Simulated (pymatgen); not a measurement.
# Zn₂SeS seen with X-rays and with neutrons

Zn₂SeS, trigonal, space group R3m (No. 160); a = 3.908 Å and c = 19.151 Å (computed by DFT). Both patterns were computed from this one structure by kinematic theory, for Cu Kα radiation (1.5418 Å) and neutrons of 1.622 Å (nuclear scattering alone). The axis Q = 4π sin θ/λ doesn’t depend on the wavelength, so lines of the same planes stand at the same place.

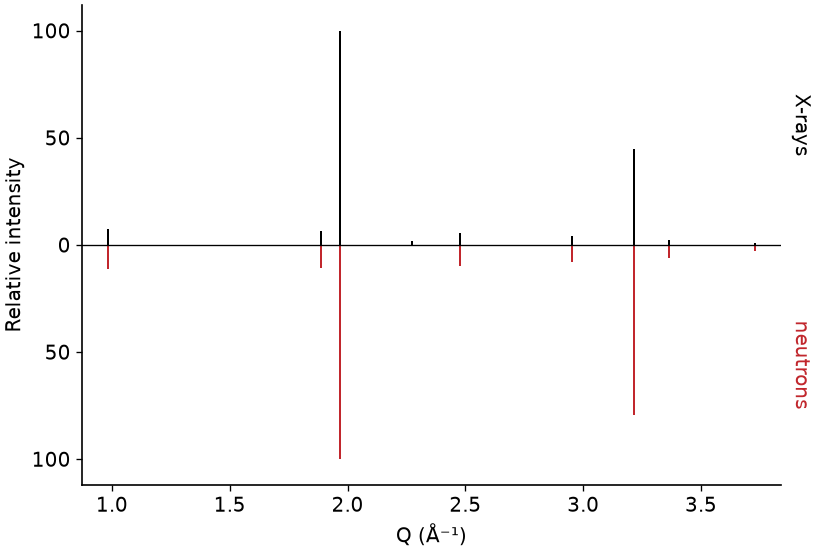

(012), at d = 3.191 Å, is the strongest line with both in the range shown. (110) goes from 45 % with X-rays to 79 % with neutrons. X-rays scatter from electrons, so Se with 34 of them outweighs S with 16, and the atoms' scattering falls off towards high Q. Neutrons scatter from nuclei, without such a fall-off, and with scattering lengths that have nothing to do with the number of electrons: 8.0 fm for Se, 5.7 fm for Zn and 2.8 fm for S. The X-ray pattern was computed with B factors of 0.4 to 0.7 Å², the neutron pattern with the atoms at rest. Both patterns are scaled to their strongest line in the range shown; lines under about 0.5 % are missing. Whether Zn₂SeS takes this structure at room conditions isn't tested here.

What the underlying runs cost (pymatgen, Zn2SeS), all on 1 thread of Arm Neoverse V2, shared host:

| run | wall time |
| --- | --- |
| X-ray powder pattern | 1.2 s |
| neutron powder pattern | 1.2 s |
